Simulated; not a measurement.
**H2S (triplet): correlated methods under varied settings at distance H1–H2 along a hydrogen transfer = 1.087 Å**

What do other methods and options give for H2S (triplet) at this geometry, and how long do they take?

Method: the settings change from run to run; program: unnamed code, Gaussian basis.

7 further runs of the same task are left out: 6 that didn't finish, 1 set aside as unsound or not needed.

### Step 1. What is computed

The geometry derives from fragments relaxed apart (PBE0/def2-TZVP) and kept rigid, so it is no stationary point. A hydrogen atom is moved between rigid fragments.

3 atoms, charge 0, spin multiplicity 3.

Atoms are counted from 1 here; the program's logs count them from 0.

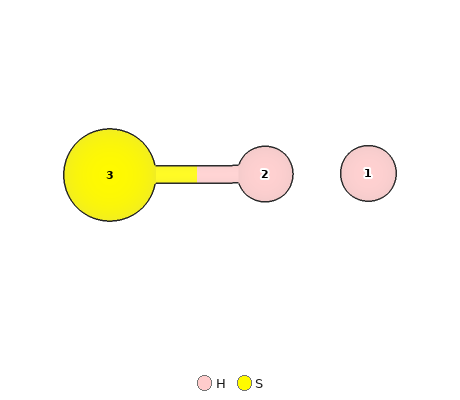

The geometry (hydrogen pink, sulfur yellow); atoms are numbered from 1 in the order of the file.

### Step 2. CASCI(4,4)/6-31G

Contents of in.yaml:

```yaml
crystal:
  periodic: [false, false, false]
  atoms:
    - {symbol: H, position_ang: [0.000000, 0.000000, -1.270000]}
    - {symbol: H, position_ang: [0.000000, 0.000000, -0.183000]}
    - {symbol: S, position_ang: [0.000000, 0.000000, 1.453000]}
basis:
  gaussian: {orbitals: 6-31G}
magnetization: {spin_polarized: false, initial_magnetization: 2}
correlation: {active_space: {window: {electrons: 4, orbitals: 4}, fixed_orbitals: true, states: [{multiplicity: 3, weights: [1, 1, 0.5]}]}}
```

Launch:

```console
$ dft run in.yaml --threads 1 --pin off --events-out ev --progress --plain --max-ram 2393MiB
```

Output:

```text
Functional definition: HF
  name "HF"
  cite "Fock, Z. Phys. 61, 126 (1930) doi:10.1007/BF01340294"
  parent pbe
  exchange = exact_x
  correlation = 0
324 factors; integrals over basis functions are off by at most 7.5e-8 eV
mean field evaluation 1: about -10844.0600 eV, gradient 6.2e0 eV
mean field evaluation 2: about -10844.0611 eV, gradient 6.2e0 eV
mean field evaluation 4: about -10844.3386 eV, gradient 5.3e-1 eV
mean field evaluation 8: about -10844.3483 eV, gradient 8.8e-3 eV
mean field evaluation 16: about -10844.3484 eV, gradient 3.9e-2 eV
mean field evaluation 32: about -10843.9562 eV, gradient 1.1e0 eV
mean field -10844.34841201 eV, -398.5224535779 hartree, gradient 1.8e-6 eV, S^2 2.000000; 9 other end points of the search recorded, 0 dependent functions left out
reference -10844.34841201 eV, -398.5224535779 hartree; 10, 8 occupied and 7, 9 virtual orbitals, 324 factors
state -10844.35364899 eV, -398.5226460334 hartree
state -10844.29818868 eV, -398.5206079048 hartree
state -10843.54202052 eV, -398.4928192372 hartree
Total energy: -10844.16913917 eV, -398.5158654227 hartree
```

It took 0.18 s on 1 thread of Arm Neoverse V1, shared host.

From the report: 8 determinants; active occupations (of the averaged states) 1.40, 1.40, 1.19, 0.01.

### Step 3. CISD/def2-mTZVP

Contents of in.yaml:

```yaml
crystal:
  periodic: [false, false, false]
  atoms:
    - {symbol: H, position_ang: [0.000000, 0.000000, -1.270000]}
    - {symbol: H, position_ang: [0.000000, 0.000000, -0.183000]}
    - {symbol: S, position_ang: [0.000000, 0.000000, 1.453000]}
basis:
  gaussian: {orbitals: def2-mTZVP}
magnetization: {spin_polarized: false, initial_magnetization: 2}
correlation: {active_space: {ras: {orbitals: [3, 2, 18], electrons: 8, max_holes: 2, max_particles: 2}, fixed_orbitals: true}}
```

Launched as before.

Output:

```text
Functional definition: HF
  name "HF"
  cite "Fock, Z. Phys. 61, 126 (1930) doi:10.1007/BF01340294"
  parent pbe
  exchange = exact_x
  correlation = 0
266 factors; integrals over basis functions are off by at most 6.6e-4 eV
mean field evaluation 1: about -10844.9136 eV, gradient 6.5e0 eV
mean field evaluation 2: about -10844.9138 eV, gradient 6.5e0 eV
mean field evaluation 4: about -10845.2262 eV, gradient 6.0e-1 eV
mean field evaluation 8: about -10845.2282 eV, gradient 3.2e-4 eV
mean field evaluation 16: about -10845.2282 eV, gradient 2.6e-6 eV
mean field evaluation 32: about -10844.6023 eV, gradient 5.2e-1 eV
mean field evaluation 64: about -10844.5575 eV, gradient 8.4e-3 eV
mean field -10845.22824101 eV, -398.5547866976 hartree, gradient 1.9e-6 eV, S^2 2.000000; 11 other end points of the search recorded, 0 dependent functions left out
reference -10845.22824101 eV, -398.5547866976 hartree; 10, 8 occupied and 18, 20 virtual orbitals, 266 factors
state -10849.26595787 eV, -398.7031700553 hartree
Total energy: -10849.26595787 eV, -398.7031700553 hartree
```

It took 0.81 s on 1 thread of Arm Neoverse V1, shared host.

From the report: 7,390 determinants.

### Step 4. CCSDT(Q)/B on ROHF/6-31G

Contents of in.yaml:

```yaml
crystal:
  periodic: [false, false, false]
  atoms:
    - {symbol: H, position_ang: [0.000000, 0.000000, -1.270000]}
    - {symbol: H, position_ang: [0.000000, 0.000000, -0.183000]}
    - {symbol: S, position_ang: [0.000000, 0.000000, 1.453000]}
basis:
  gaussian: {orbitals: 6-31G}
magnetization: {spin_polarized: false, initial_magnetization: 2}
hamiltonian: {pseudopotentials: {relativity: scalar}}
correlation: {method: ccsdt_q_b, electrons: valence}
scf: {omitted_lower_state_checks: [cluster_reference]}
```

Launched as before.

Output:

```text
Functional definition: HF
  name "HF"
  cite "Fock, Z. Phys. 61, 126 (1930) doi:10.1007/BF01340294"
  parent pbe
  exchange = exact_x
  correlation = 0
these checks for a lower state are left out or cut short: cluster_reference
324 factors; integrals over basis functions are off by at most 7.5e-8 eV
mean field evaluation 1: about -10870.3222 eV, gradient 6.2e0 eV
mean field evaluation 2: about -10870.3233 eV, gradient 6.2e0 eV
mean field evaluation 4: about -10870.6010 eV, gradient 5.3e-1 eV
mean field evaluation 8: about -10870.6115 eV, gradient 8.7e-3 eV
mean field evaluation 16: about -10870.6115 eV, gradient 3.9e-2 eV
mean field evaluation 32: about -10870.2247 eV, gradient 1.1e0 eV
mean field -10870.61153559 eV, -399.4876055677 hartree, gradient 1.7e-6 eV, S^2 2.000000; 9 other end points of the search recorded, 0 dependent functions left out
5 core orbitals not correlated: weight in the atoms' cores, before any rotation towards them, 1.000 or more for the frozen orbitals, at most 0.000 for the correlated occupied ones
reference -10870.61153559 eV, -399.4876055677 hartree; 5, 3 occupied and 7, 9 virtual orbitals, 324 factors
second order -1.25450498 eV of doubles, -0.14733989 eV of singles
cycle   1  -1.71680908 eV  change   -3.1e-1 eV  update   5.4e-2
cycle   2  -1.90347917 eV  change   -1.9e-1 eV  update   2.5e-2
cycle   3  -1.91702703 eV  change   -1.4e-2 eV  update   7.5e-3
cycle   4  -1.92018739 eV  change   -3.2e-3 eV  update   4.3e-3
cycle   5  -1.92078710 eV  change   -6.0e-4 eV  update   1.7e-3
cycle   6  -1.92066725 eV  change    1.2e-4 eV  update   4.7e-4
cycle   7  -1.92075743 eV  change   -9.0e-5 eV  update   1.8e-4
cycle   8  -1.92070784 eV  change    5.0e-5 eV  update   7.6e-5
cycle   9  -1.92067112 eV  change    3.7e-5 eV  update   2.0e-5
cycle  10  -1.92067406 eV  change   -2.9e-6 eV  update   6.8e-6
cycle  11  -1.92067551 eV  change   -1.4e-6 eV  update   3.0e-6
cycle  12  -1.92067667 eV  change   -1.2e-6 eV  update   1.3e-6
cycle  13  -1.92067633 eV  change    3.4e-7 eV  update   5.5e-7
perturbative correction -0.00086067 eV, -0.0000316289 hartree
Total energy: -10872.53307258 eV, -399.5582207497 hartree
Relativity: scalar
Checks for a lower state left out: cluster_reference
```

It took 2.3 s on 1 thread of Arm Neoverse V1, shared host.

From the report: correlation -1.9215 eV; T1 0.031; largest double amplitude 0.12.

### Step 5. CCSDT/def2-TZVP

Contents of in.yaml:

```yaml
crystal:
  periodic: [false, false, false]
  atoms:
    - {symbol: H, position_ang: [0.000000, 0.000000, -1.270000]}
    - {symbol: H, position_ang: [0.000000, 0.000000, -0.183000]}
    - {symbol: S, position_ang: [0.000000, 0.000000, 1.453000]}
basis:
  gaussian: {orbitals: def2-TZVP}
magnetization: {spin_polarized: true, initial_magnetization: 2}
hamiltonian: {xc: {name: B3LYP}}
correlation: {method: ccsdt, electrons: outside_noble_gas}
```

Launched as before.

Output:

```text
Functional definition: B3LYP
  name "B3LYP"
  cite "Stephens, Devlin, Chabalowski & Frisch, J. Phys. Chem. 98, 11623 (1994) doi:10.1021/j100096a001"
  cite "Becke, Phys. Rev. A 38, 3098 (1988) doi:10.1103/PhysRevA.38.3098"
  cite "Lee, Yang & Parr, Phys. Rev. B 37, 785 (1988) doi:10.1103/PhysRevB.37.785"
  cite "Vosko, Wilk & Nusair, Can. J. Phys. 58, 1200 (1980) doi:10.1139/p80-159"
  parameter a0 = 0.2
  parameter ax = 0.72
  parameter ac = 0.81
  exchange = (1 - a0 - ax)*slater_x + ax*b88_x + a0*exact_x
  correlation = (1 - ac)*vwn_rpa_c + ac*lyp_c
558 factors; integrals over basis functions are off by at most 2.5e-7 eV
mean field evaluation 1: about -10864.7479 eV, gradient 5.3e0 eV
mean field evaluation 2: about -10864.7638 eV, gradient 5.3e0 eV
mean field evaluation 4: about -10864.9887 eV, gradient 9.4e-1 eV
mean field evaluation 8: about -10864.9981 eV, gradient 5.4e-2 eV
mean field evaluation 16: about -10864.9981 eV, gradient 5.3e-6 eV
mean field -10864.99808152 eV, -399.2813149357 hartree, gradient 5.5e-6 eV, S^2 2.015737; 2 other end points of the search recorded, 0 dependent functions left out
5 core orbitals not correlated: weight in the atoms' cores, before any rotation towards them, 1.000 or more for the frozen orbitals, at most 0.000 for the correlated occupied ones
reference -10845.51866806 eV, -398.5654596946 hartree; 5, 3 occupied and 39, 41 virtual orbitals, 558 factors
second order -4.41786148 eV of doubles, -0.18807375 eV of singles
cycle   1  -5.08377418 eV  change   -4.8e-1 eV  update   6.3e-2
cycle   2  -5.43283143 eV  change   -3.5e-1 eV  update   2.8e-2
cycle   3  -5.51158397 eV  change   -7.9e-2 eV  update   1.2e-2
cycle   4  -5.50455551 eV  change    7.0e-3 eV  update   5.8e-3
cycle   5  -5.51144584 eV  change   -6.9e-3 eV  update   2.1e-3
cycle   6  -5.51318605 eV  change   -1.7e-3 eV  update   9.7e-4
cycle   7  -5.51259214 eV  change    5.9e-4 eV  update   3.8e-4
cycle   8  -5.51310193 eV  change   -5.1e-4 eV  update   1.9e-4
cycle   9  -5.51310217 eV  change   -2.4e-7 eV  update   8.3e-5
cycle  10  -5.51296457 eV  change    1.4e-4 eV  update   3.6e-5
cycle  11  -5.51300302 eV  change   -3.8e-5 eV  update   1.6e-5
cycle  12  -5.51301864 eV  change   -1.6e-5 eV  update   6.0e-6
cycle  13  -5.51302640 eV  change   -7.8e-6 eV  update   2.7e-6
cycle  14  -5.51302760 eV  change   -1.2e-6 eV  update   1.3e-6
cycle  15  -5.51302596 eV  change    1.6e-6 eV  update   5.6e-7
cycle  16  -5.51302601 eV  change   -5.2e-8 eV  update   2.2e-7
Total energy: -10851.03169407 eV, -398.7680596635 hartree
```

It took 8.5 s on 1 thread of Arm Neoverse V1, shared host.

From the report: ⟨S²⟩ of the determinant 2.016 (pure triplet: 2.00); correlation -5.5130 eV; T1 0.010; largest double amplitude 0.09. The orbitals are Kohn-Sham ones, so correlation energy and T1 don't compare with those on Hartree-Fock orbitals.

### Step 6. The runs in one table

```tsv
level	correlated	functions	energy (eV)	time
CASCI(4,4)/6-31G (mean of several states)		17	-10844.1691	0.18 s
CISD/def2-mTZVP	valence	28	-10849.2660	0.81 s
CCSDT(Q)/B on ROHF/6-31G (relativity set)	valence	17	-10872.5331	2.3 s
CCSDT/def2-TZVP (on B3LYP orbitals)	outside noble gas	49	-10851.0317	8.5 s
```

### Step 7. Outcome

| quantity | value |
| --- | --- |
| runs | 4 |
| quickest | CASCI(4,4)/6-31G (mean of several states), 0.18 s |
| slowest | CCSDT/def2-TZVP (on B3LYP orbitals), 8.5 s |

In words: Total energies in different bases, with other cores or another treatment of relativity can't be set against each other. CCSDT/def2-TZVP (on B3LYP orbitals) took 47 times as long as CASCI(4,4)/6-31G (mean of several states); the jobs differ in more than the method.
